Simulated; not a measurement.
# Bands by layer and vacuum level of the (110) face of hcp Sc (20-atom slab)

Aim: the bands that angle-resolved photoemission would see on the (110) face of hcp Sc (20-atom slab), and the vacuum level.

Main program and level: unnamed code; DFT, PBEsol, plane-wave PAW, default files, scalar-relativistic.

## Step 1: Starting point

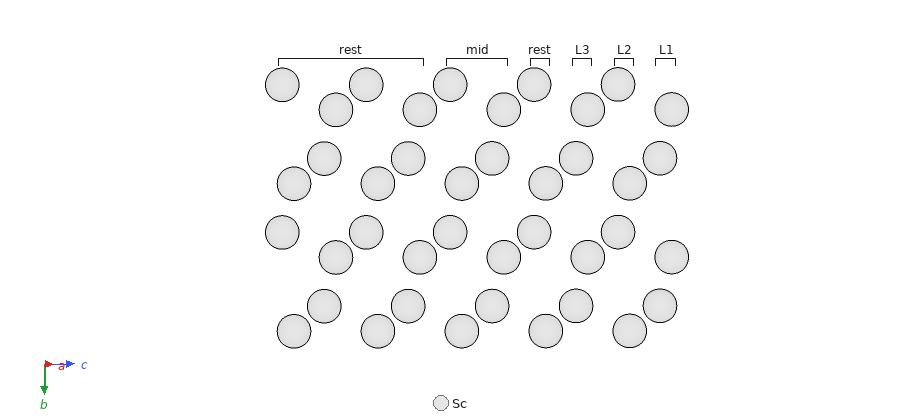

The cell as given, from the side, with the c axis across the page (scandium white). 1×2×1 cells are drawn.

The cell holds 20 atoms: 20 Sc. Its edges and angles: a = 5.273 Å, b = 5.731 Å, c = 30.890 Å, α = 90.0°, β = 90.0°, γ = 90.0°. It derives from Sc. How the cell was made: stoichiometric; both faces alike. Regions: L1, 2 atoms (2 Sc); L2, 2 atoms (2 Sc); L3, 2 atoms (2 Sc); mid, 4 atoms (4 Sc); rest, 10 atoms (10 Sc). Vacuum lies along c.

## Step 2: Relaxation

Levels and vacuum steps follow bond lengths, so the atoms are relaxed first. 8 atoms are held to stand for the bulk.

The input, input.yaml:

```yaml
crystal:
  lattice:
    - [5.2733, 0.0, 0.0]
    - [0.0, 5.7313561222, 0.0]
    - [0.0, 0.0, 30.8905]
  atoms:
    - { symbol: Sc, position: [0.75, 0.333333333, 0.741020702] }
    - { symbol: Sc, position: [0.25, 0.666666667, 0.741020702] }
    - { symbol: Sc, position: [0.75, 0.833333333, 0.687460546] }
    - { symbol: Sc, position: [0.25, 0.166666667, 0.687460546] }
    - { symbol: Sc, position: [0.75, 0.333333333, 0.63390039] }
    - { symbol: Sc, position: [0.25, 0.666666667, 0.63390039] }
    - { symbol: Sc, position: [0.75, 0.833333333, 0.580340234] }
    - { symbol: Sc, position: [0.25, 0.166666667, 0.580340234] }
    - { symbol: Sc, position: [0.75, 0.333333333, 0.526780078] }
    - { symbol: Sc, position: [0.25, 0.666666667, 0.526780078] }
    - { symbol: Sc, position: [0.75, 0.833333333, 0.473219922] }
    - { symbol: Sc, position: [0.25, 0.166666667, 0.473219922] }
    - { symbol: Sc, position: [0.75, 0.333333333, 0.419659766] }
    - { symbol: Sc, position: [0.25, 0.666666667, 0.419659766] }
    - { symbol: Sc, position: [0.75, 0.833333333, 0.36609961] }
    - { symbol: Sc, position: [0.25, 0.166666667, 0.36609961] }
    - { symbol: Sc, position: [0.75, 0.333333333, 0.312539454] }
    - { symbol: Sc, position: [0.25, 0.666666667, 0.312539454] }
    - { symbol: Sc, position: [0.75, 0.833333333, 0.258979298] }
    - { symbol: Sc, position: [0.25, 0.166666667, 0.258979298] }
kpoints:
  mp_grid: { grid: [6, 6, 1] }
scf:
  occupations: { method: fermi_dirac, width: 0.05 }
  n_extra_bands: 16
hamiltonian:
  xc: pbesol
  pseudopotentials: { kind: paw }
output:
  forces: true
  write_potential: true
  volumetric_format: []
relax:
  f_tol: 0.03
  max_steps: 45
  constraints: [{ sites: [6, 7, 8, 9, 10, 11, 12, 13] }]
```

Run with:

```console
dft run input.yaml --threads 4 --pin off --max-ram 12288MiB --backend cpu --events-out ev --progress --plain --runs-dir out
```

Numbers of over 12 decimals in the logs are rounded to 6 here.

The program printed:

```text
scf.n_extra_bands = 16 over 110 filled bands (N_el = 220.0): the run solves 126 bands
Engine: dft, x86_64-unknown-linux-gnu
Pseudopotentials: kind: paw
Pseudopotential: Sc, paw, valence charge 11, recommended cutoff 420 eV (normal), Sc.paw
Functional definition: PBEsol
  exchange = pbesol_x
  correlation = pbesol_c
Crystal: 20 atoms, lattice volume = 933.609 Å³
Basis set: ecut = 420 eV, 18205 PW (Γ), exchange–correlation on 72×80×432 points (8 copies of the dense FFT grid, shifted against one another)
Bands: 126, of which v1, the nominal top of the filled ones, is band 110 counted from 1 (109 counted from 0)
Symmetry: 8 space group operations
Space group: Pbcm (ITA 57), of the structure as read, at distance tolerance 9.8e-5 Å
k-points: 16 of 36
Non-local potential: Sc, projectors of the file, l = 0: 3, l = 1: 2, l = 2: 3, l = 3: 1
PAW form: soft (Blöchl's): semilocal exchange-correlation on the pseudo side does not see the compensation charge
PAW frozen core: Sc, regenerated for the run's functional, and the local potential with it (the file was generated under x = pbe(κ = 0.804, μ = 0.219515), c = pbe(β = 0.066725))
PAW one-centre angular grid: Sc, 590 points (default); XC on 64 Gauss nodes
Initial density: superposition of atomic densities (neutral atoms: chi_scale 0, normalization atom), corrected by the library's trained network
Initial wavefunctions: pseudopotential atomic-orbital guess
Functional: x = pbesol(κ = 0.804, μ = 0.123457), c = pbesol(β = 0.046)
SCF iter   1: F=—  HF=-42221.876973 eV  |F-HF|=—  |Δ(HF+E_count)|=         —  Δρ=3.81e-3  dr2=3.20e-1  ethr=1.77e-3  ⟨swp⟩=11.4  Hψ=10344  notcnv=0
preconditioner: auto → LDOS  [metal: Δε(μ)=0.006 eV  Ē_g=1.740 eV  σ=0.050 eV  W_gap=0.03  n_scr=144 (ndim 8)  ℏωp=9.4 eV  f_vac=0.403  D(μ)=46.14/eV (n_scr^D=436)  β→1.0]
SCF iter   2: F=—  HF=-42221.866322 eV  |F-HF|=—  |Δ(HF+E_count)|=   1.07e-2  Δρ=1.89e-3  dr2=3.98e-2  ethr=1.46e-4  ⟨swp⟩=5.1  Hψ=4881  notcnv=0
SCF iter   3: F=—  HF=-42221.859241 eV  |F-HF|=—  |Δ(HF+E_count)|=   7.08e-3  Δρ=5.54e-4  dr2=6.11e-3  ethr=1.81e-5  ⟨swp⟩=2.4  Hψ=3728  notcnv=0
SCF iter   4: F=—  HF=-42221.858952 eV  |F-HF|=—  |Δ(HF+E_count)|=   2.88e-4  Δρ=1.57e-4  dr2=8.42e-4  ethr=2.78e-6  ⟨swp⟩=2.6  Hψ=3801  notcnv=0
SCF iter   5: F=—  HF=-42221.859110 eV  |F-HF|=—  |Δ(HF+E_count)|=   1.57e-4  Δρ=9.95e-5  dr2=1.57e-4  ethr=3.83e-7  ⟨swp⟩=2.1  Hψ=3496  notcnv=0
SCF iter   6: F=-42221.859102 eV  HF=-42221.859099 eV  |F-HF|=2.91e-6  |Δ(HF+E_count)|=   1.01e-5  Δρ=1.70e-5  dr2=5.69e-6  ethr=1.02e-8  ⟨swp⟩=13.8  Hψ=18643  notcnv=0
SCF 1 converged in 6 iterations: F = -42221.859102 eV  dr2 = 5.69e-6
  Residual-converged pass: ⟨swp⟩=1.2  Hψ=2083  notcnv=0  max |occ|·‖R‖ = 7.0e-9 eV (tolerance 1.0e-8 eV)  dr2=5.69e-6  dr2_onsite=6.71e-8  max |Δocc| = 1.4e-10
  greatest PAW one-centre occupation: 0.998 electrons in one spin orbital (limit 2), on the Sc atom at site 11 (counted from 0), in its partial waves of l = 0
relax step   1: F+E_penalty+E_count = -42221.85910240 eV  Δ(F+E_penalty+E_count) = +0.000e0 eV  max|allowed force component| = 4.670e-1 eV/Å  Δτ_max = 0.0000 Å  (6 SCF iters, dr2 threshold 2.25e-5 eV, accepted)
Initial density: handed on by an earlier stage of this run
Initial wavefunctions: those handed on with the density
iter 1 solved again at ethr=2.92e-3 eV; its pass at ethr=3.10e-3 eV (dr2=6.43e0 eV) is discarded
SCF iter   1: F=—  HF=-42222.419719 eV  |F-HF|=—  |Δ(HF+E_count)|=         —  Δρ=8.33e-3  dr2=6.32e0  ethr=2.92e-3  ⟨swp⟩=1.0  Hψ=7008  notcnv=0
preconditioner: auto → LDOS  [metal: Δε(μ)=0.011 eV  Ē_g=1.781 eV  σ=0.050 eV  W_gap=0.06  n_scr=144 (ndim 8)  ℏωp=9.4 eV  f_vac=0.418  D(μ)=44.76/eV (n_scr^D=420)  β→1.0]
SCF iter   2: F=—  HF=-42222.165628 eV  |F-HF|=—  |Δ(HF+E_count)|=   2.54e-1  Δρ=4.42e-3  dr2=3.83e-1  ethr=2.87e-3  ⟨swp⟩=2.4  Hψ=2994  notcnv=0
SCF iter   3: F=—  HF=-42222.127163 eV  |F-HF|=—  |Δ(HF+E_count)|=   3.85e-2  Δρ=1.80e-3  dr2=1.75e-1  ethr=1.74e-4  ⟨swp⟩=3.4  Hψ=3980  notcnv=0
SCF iter   4: F=—  HF=-42222.122523 eV  |F-HF|=—  |Δ(HF+E_count)|=   4.64e-3  Δρ=9.34e-4  dr2=3.63e-2  ethr=7.97e-5  ⟨swp⟩=1.9  Hψ=2225  notcnv=0
SCF iter   5: F=—  HF=-42222.121594 eV  |F-HF|=—  |Δ(HF+E_count)|=   9.29e-4  Δρ=2.77e-4  dr2=1.50e-3  ethr=1.65e-5  ⟨swp⟩=2.0  Hψ=2307  notcnv=0
SCF iter   6: F=—  HF=-42222.121225 eV  |F-HF|=—  |Δ(HF+E_count)|=   3.69e-4  Δρ=8.83e-5  dr2=1.54e-4  ethr=6.83e-7  ⟨swp⟩=2.8  Hψ=3651  notcnv=0
SCF iter   7: F=—  HF=-42222.121233 eV  |F-HF|=—  |Δ(HF+E_count)|=   7.48e-6  Δρ=3.45e-5  dr2=4.82e-5  ethr=6.98e-8  ⟨swp⟩=2.2  Hψ=3621  notcnv=0
SCF iter   8: F=-42222.121233 eV  HF=-42222.121234 eV  |F-HF|=1.20e-6  |Δ(HF+E_count)|=   1.06e-6  Δρ=1.06e-5  dr2=2.52e-6  ethr=6.20e-9  ⟨swp⟩=13.1  Hψ=17489  notcnv=0
SCF 2 converged in 8 iterations: F = -42222.121233 eV  dr2 = 2.52e-6
  greatest PAW one-centre occupation: 0.998 electrons in one spin orbital (limit 2), on the Sc atom at site 12 (counted from 0), in its partial waves of l = 0
relax step   2: F+E_penalty+E_count = -42222.12123270 eV  Δ(F+E_penalty+E_count) = -2.621e-1 eV  max|allowed force component| = 8.506e-2 eV/Å  Δτ_max = 0.1978 Å  (8 SCF iters, dr2 threshold 1.36e-5 eV, accepted)
SCF iter   1: F=—  HF=-42222.152758 eV  |F-HF|=—  |Δ(HF+E_count)|=         —  Δρ=2.71e-3  dr2=1.83e0  ethr=1.21e-3  ⟨swp⟩=2.1  Hψ=3063  notcnv=0
preconditioner: auto → LDOS  [metal: Δε(μ)=0.008 eV  Ē_g=1.752 eV  σ=0.050 eV  W_gap=0.04  n_scr=144 (ndim 8)  ℏωp=9.4 eV  f_vac=0.417  D(μ)=47.29/eV (n_scr^D=444)  β→1.0]
SCF iter   2: F=—  HF=-42222.129974 eV  |F-HF|=—  |Δ(HF+E_count)|=   2.28e-2  Δρ=9.02e-4  dr2=1.05e-2  ethr=8.32e-4  ⟨swp⟩=1.5  Hψ=2371  notcnv=0
SCF iter   3: F=—  HF=-42222.129781 eV  |F-HF|=—  |Δ(HF+E_count)|=   1.93e-4  Δρ=4.22e-4  dr2=1.01e-2  ethr=4.76e-6  ⟨swp⟩=2.1  Hψ=3592  notcnv=0
SCF iter   4: F=—  HF=-42222.129405 eV  |F-HF|=—  |Δ(HF+E_count)|=   3.76e-4  Δρ=1.80e-4  dr2=8.65e-4  ethr=4.60e-6  ⟨swp⟩=2.0  Hψ=2174  notcnv=0
SCF iter   5: F=—  HF=-42222.129374 eV  |F-HF|=—  |Δ(HF+E_count)|=   3.08e-5  Δρ=6.82e-5  dr2=1.37e-4  ethr=3.93e-7  ⟨swp⟩=2.0  Hψ=2396  notcnv=0
SCF iter   6: F=—  HF=-42222.129395 eV  |F-HF|=—  |Δ(HF+E_count)|=   2.04e-5  Δρ=2.63e-5  dr2=1.54e-5  ethr=6.25e-8  ⟨swp⟩=2.8  Hψ=3073  notcnv=0
SCF iter   7: F=—  HF=-42222.129249 eV  |F-HF|=—  |Δ(HF+E_count)|=   1.45e-4  Δρ=8.31e-6  dr2=1.49e-6  ethr=6.98e-9  ⟨swp⟩=2.2  Hψ=3486  notcnv=0
SCF iter   8: F=—  HF=-42222.129250 eV  |F-HF|=—  |Δ(HF+E_count)|=   3.06e-7  Δρ=3.30e-6  dr2=2.08e-7  ethr=6.78e-10  ⟨swp⟩=2.4  Hψ=3586  notcnv=0
SCF iter   9: F=-42222.129250 eV  HF=-42222.129250 eV  |F-HF|=1.51e-8  |Δ(HF+E_count)|=   5.01e-8  Δρ=1.08e-6  dr2=3.88e-8  ethr=4.55e-11  ⟨swp⟩=11.9  Hψ=13888  notcnv=0
SCF 3 converged in 9 iterations: F = -42222.129250 eV  dr2 = 3.88e-8
  greatest PAW one-centre occupation: 0.998 electrons in one spin orbital (limit 2), on the Sc atom at site 13 (counted from 0), in its partial waves of l = 0
relax step   3: F+E_penalty+E_count = -42222.12924972 eV  Δ(F+E_penalty+E_count) = -8.017e-3 eV  max|allowed force component| = 3.348e-2 eV/Å  Δτ_max = 0.0297 Å  (9 SCF iters, accepted)
SCF iter   1: F=—  HF=-42222.135836 eV  |F-HF|=—  |Δ(HF+E_count)|=         —  Δρ=1.25e-3  dr2=1.46e-1  ethr=2.70e-3  ⟨swp⟩=2.2  Hψ=2610  notcnv=0
preconditioner: auto → LDOS  [metal: Δε(μ)=0.005 eV  Ē_g=1.738 eV  σ=0.050 eV  W_gap=0.02  n_scr=144 (ndim 8)  ℏωp=9.4 eV  f_vac=0.415  D(μ)=48.00/eV (n_scr^D=444)  β→1.0]
SCF iter   2: F=—  HF=-42222.131452 eV  |F-HF|=—  |Δ(HF+E_count)|=   4.38e-3  Δρ=6.55e-4  dr2=9.23e-3  ethr=6.65e-5  ⟨swp⟩=1.5  Hψ=2400  notcnv=0
SCF iter   3: F=—  HF=-42222.131080 eV  |F-HF|=—  |Δ(HF+E_count)|=   3.72e-4  Δρ=2.86e-4  dr2=2.98e-3  ethr=4.20e-6  ⟨swp⟩=2.0  Hψ=3404  notcnv=0
SCF iter   4: F=—  HF=-42222.130783 eV  |F-HF|=—  |Δ(HF+E_count)|=   2.97e-4  Δρ=9.18e-5  dr2=1.92e-4  ethr=1.36e-6  ⟨swp⟩=2.1  Hψ=2611  notcnv=0
SCF iter   5: F=—  HF=-42222.130787 eV  |F-HF|=—  |Δ(HF+E_count)|=   3.89e-6  Δρ=4.56e-5  dr2=6.08e-5  ethr=8.71e-8  ⟨swp⟩=2.2  Hψ=3345  notcnv=0
SCF iter   6: F=—  HF=-42222.130689 eV  |F-HF|=—  |Δ(HF+E_count)|=   9.81e-5  Δρ=1.66e-5  dr2=9.96e-6  ethr=2.76e-8  ⟨swp⟩=2.1  Hψ=2355  notcnv=0
SCF iter   7: F=—  HF=-42222.130689 eV  |F-HF|=—  |Δ(HF+E_count)|=   6.53e-8  Δρ=4.65e-6  dr2=5.68e-7  ethr=4.53e-9  ⟨swp⟩=2.2  Hψ=2389  notcnv=0
SCF iter   8: F=-42222.130689 eV  HF=-42222.130689 eV  |F-HF|=2.04e-8  |Δ(HF+E_count)|=   2.51e-7  Δρ=1.69e-6  dr2=3.50e-8  ethr=4.55e-11  ⟨swp⟩=12.8  Hψ=15079  notcnv=0
SCF 4 converged in 8 iterations: F = -42222.130689 eV  dr2 = 3.50e-8
relax step   4: F+E_penalty+E_count = -42222.13068908 eV  Δ(F+E_penalty+E_count) = -1.439e-3 eV  max|allowed force component| = 1.127e-2 eV/Å  Δτ_max = 0.0243 Å  (8 SCF iters, accepted)
NSCF: frozen V_eff on 16 k-points
the band table was solved once a step of the walk had ended and its energy, with any forces and stress, was formed, with the checks that follow a solve (8898 applications of the Hamiltonian). They found nothing against the state; the energy, forces and stress were not computed again (output.eigenvalues in the input reference)
WARN: The output density's exchange-correlation potential varies sharply where the density is thin. Do not read a vacuum level from v_tot or v_xc, or from such a field of the output density. On a cell that repeats whose density bears no net charge and no dipole along the vacuum's axis use v_es (v_loc + v_h of the components); under efield.dipole_correction with no amplitude use v_es + v_field, which holds any externa [...]
SCF converged after 8 iterations
Free energy (F): -42222.130689 eV
Harris-Foulkes:  -42222.130689 eV  (|F-HF|=2.04e-8)
Internal energy: -42221.742361 eV  (E = F + TS)
E sigma→0 (E₀):  -42221.936525 eV
Entropy (-TS):   -0.388328 eV (-19.416 meV/atom)
Fermi energy:    3.393705 eV
--- Per-component energies (eV) ---
  E_band       = -4657.088110
  E_kinetic    = 5189.586593
  E_local      = -185986.107305  (includes V_loc(G=0)·N_el)
  E_nonlocal   = 1690.996960
  E_hartree    = 89658.407892
  E_xc         = -2050.369110
  E_vxc        = -2549.035354  (∫ρ·V_xc dr)
  E_paw        = -18641.079005  (= ΣΔE_a)
  E_vpaw       = -2319.366371  (= ΣTr[D̂ρ^β])
  E_aug_tail   = 0.000207  (compensation charges beyond the density's cutoff)
  E_ewald      = 67914.240906
  E_core_change = 2.580501  (= ΣΔE_core)
  E_smearing   = -0.388328  (= −TS)
  E_closure    = -0.000000  (closes the sum)
  Σ components = -42222.130689   (vs F -42222.130689, Δ=0.00e0)
--- Forces (eV/Å), atoms counted from 1 ---
  atom   1  Sc     0.00000000     0.00684495     0.00156773
  atom   2  Sc    -0.00000000    -0.00684495     0.00156773
  atom   3  Sc    -0.00000000    -0.01104753     0.00542174
  atom   4  Sc     0.00000000     0.01104753     0.00542174
  atom   5  Sc    -0.00000000     0.00755734    -0.01126634
  atom   6  Sc     0.00000000    -0.00755734    -0.01126634
  atom   7  Sc     0.00000000    -0.02009416    -0.19031309
  atom   8  Sc     0.00000000     0.02009416    -0.19031309
  atom   9  Sc    -0.00000000     0.00025597    -0.03092167
  atom  10  Sc     0.00000000    -0.00025597    -0.03092167
  atom  11  Sc    -0.00000000     0.00025597     0.03092167
  atom  12  Sc     0.00000000    -0.00025597     0.03092167
  atom  13  Sc    -0.00000000    -0.02009416     0.19031309
  atom  14  Sc    -0.00000000     0.02009416     0.19031309
  atom  15  Sc    -0.00000000     0.00755734     0.01126634
  atom  16  Sc     0.00000000    -0.00755734     0.01126634
  atom  17  Sc    -0.00000000    -0.01104753    -0.00542174
  atom  18  Sc     0.00000000     0.01104753    -0.00542174
  atom  19  Sc     0.00000000     0.00684495    -0.00156773
  atom  20  Sc    -0.00000000    -0.00684495    -0.00156773
  max |Σ_I F_I| component: 4.92e-17 eV/Å
--- Band table (eV; the first three rows and the last of 16) ---
  k-point 0: bands = [... 106 lower, 3.0342, 3.0398, 3.0661, 3.1411, 3.1999, 3.2413, 3.3809, 3.3833, ... 12 higher]
  k-point 1: bands = [... 106 lower, 3.0356, 3.0582, 3.1515, 3.1652, 3.1741, 3.2020, 3.3639, 3.3778, ... 12 higher]
  k-point 2: bands = [... 106 lower, 3.0816, 3.0946, 3.1195, 3.2244, 3.2515, 3.2806, 3.3161, 3.3874, ... 12 higher]
  k-point 15: bands = [... 106 lower, 3.4874, 3.4874, 3.5856, 3.5856, 3.5856, 3.5856, 3.6828, 3.6828, ... 12 higher]
--- Relaxed structure (4 steps of the walk, 4 accepted, 0 SCFs on fresh bases) ---
  F+E_penalty+E_count = -42222.13068908 eV   max|allowed force component| = 1.127e-2 eV/Å
  atoms:
    - { symbol: Sc, position: [0.750000, 0.316806, 0.734593] }
    - { symbol: Sc, position: [0.25, 0.683194, 0.734593] }
    - { symbol: Sc, position: [0.750000, 0.826304, 0.683576] }
    - { symbol: Sc, position: [0.25, 0.173696, 0.683576] }
    - { symbol: Sc, position: [0.750000, 0.328261, 0.633464] }
    - { symbol: Sc, position: [0.25, 0.671739, 0.633464] }
    - { symbol: Sc, position: [0.750000, 0.833333, 0.580340] }
    - { symbol: Sc, position: [0.25, 0.166667, 0.580340] }
    - { symbol: Sc, position: [0.750000, 0.333333, 0.526780] }
    - { symbol: Sc, position: [0.25, 0.666666667, 0.526780] }
    - { symbol: Sc, position: [0.750000, 0.833333, 0.473220] }
    - { symbol: Sc, position: [0.25, 0.166667, 0.473220] }
    - { symbol: Sc, position: [0.750000, 0.333333, 0.419660] }
    - { symbol: Sc, position: [0.25, 0.666666667, 0.419660] }
    - { symbol: Sc, position: [0.750000, 0.828261, 0.366536] }
    - { symbol: Sc, position: [0.25, 0.171739, 0.366536] }
    - { symbol: Sc, position: [0.750000, 0.326304, 0.316424] }
    - { symbol: Sc, position: [0.25, 0.673696, 0.316424] }
    - { symbol: Sc, position: [0.750000, 0.816806, 0.265407] }
    - { symbol: Sc, position: [0.25, 0.183194, 0.265407] }
```

It took 2.1 min on 4 threads of AMD EPYC 7R13 (Zen 3), shared host; peak memory 3.6 GiB.

Step by step:

```tsv
step	energy less that of the first step (eV)	largest force component (eV/Å)
1	0.0000	0.4670
2	-0.2621	0.0851
3	-0.2701	0.0335
4	-0.2716	0.0113
```

Forces are held to the 8 operations that the run works with; a distortion that breaks them can't arise in this run.

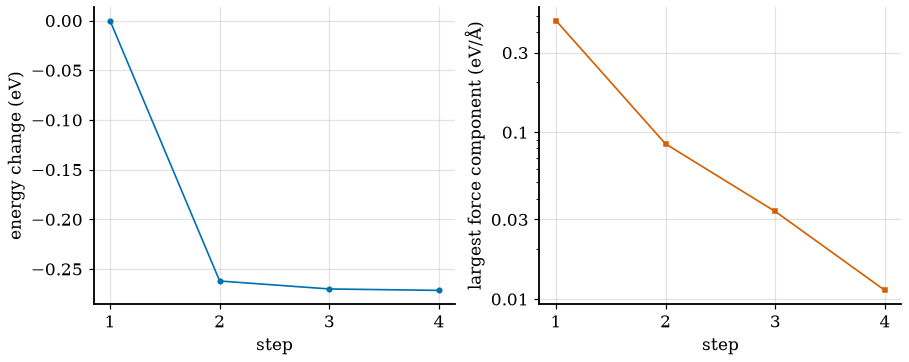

Energy and largest force along the relaxation.

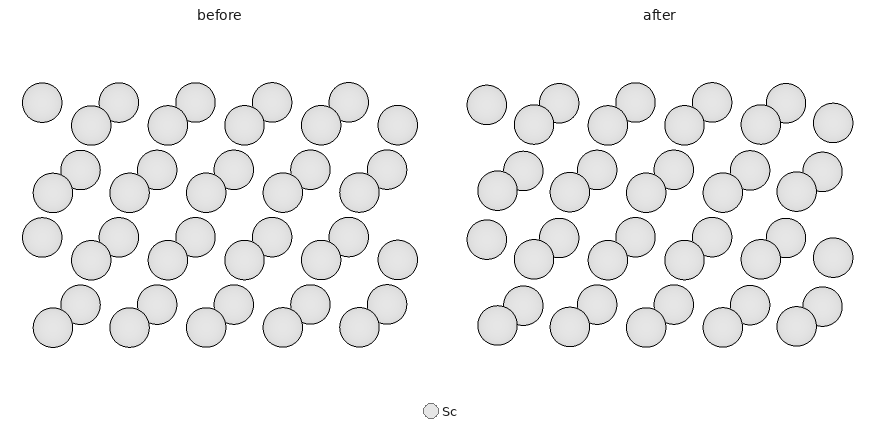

The structure before and after the relaxation, drawn at the same scale.

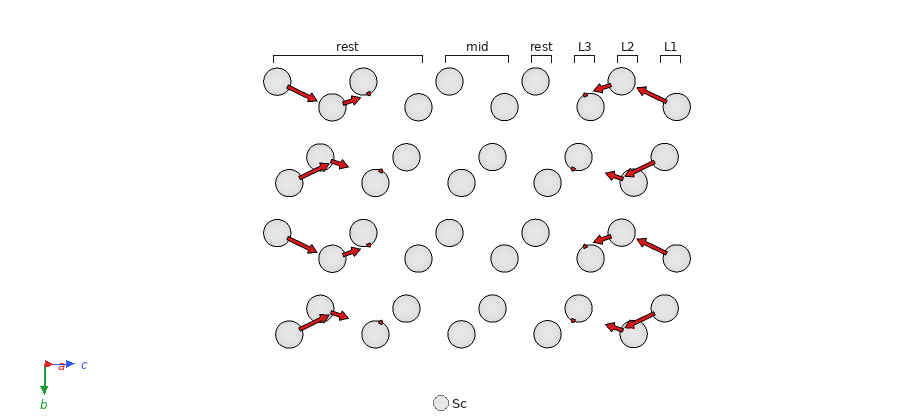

Displacements in the relaxation, exaggerated; the longest in the cell stands for 0.22 Å. 1×2×1 cells are drawn.

The atoms that moved most (Å):

```tsv
atom	dx	dy	dz	length
Sc20	0.000	0.095	0.199	0.220
Sc19	0.000	-0.095	0.199	0.220
Sc2	0.000	0.095	-0.199	0.220
Sc1	0.000	-0.095	-0.199	0.220
Sc18	0.000	0.040	0.120	0.127
Sc17	0.000	-0.040	0.120	0.127
Sc4	0.000	0.040	-0.120	0.127
Sc3	0.000	-0.040	-0.120	0.127
```

Numbers from this step:

```yaml
free_energy: -42222.1307 eV
energy_at_zero_smearing: -42221.9365 eV
smearing_term_ts: 0.3883 eV
fermi_energy: 3.394 eV
symmetry_operations: 8
work_function_upper_face: 3.219 eV
work_function_lower_face: 3.219 eV
```

The relaxation ends 14 meV an atom lower, with a largest force component of 0.011 eV/Å on the free atoms.

(Part 1 of 2 ends here.)

[Logs are printed without paths, hosts, clocks, repeated set-up lines and the standing remarks that a program may print on its own settings, such as how far it seeks lower states.]

[Hosts, paths, dates, database ids (printed as entryN), source tags and the programs' standing remarks are cut or masked in the printed files.]

[Maps of the electrostatic potential energy from the program leave out the sawtooth potential of an applied field or a dipole correction, so their vacuum need not be flat; work functions include it.]
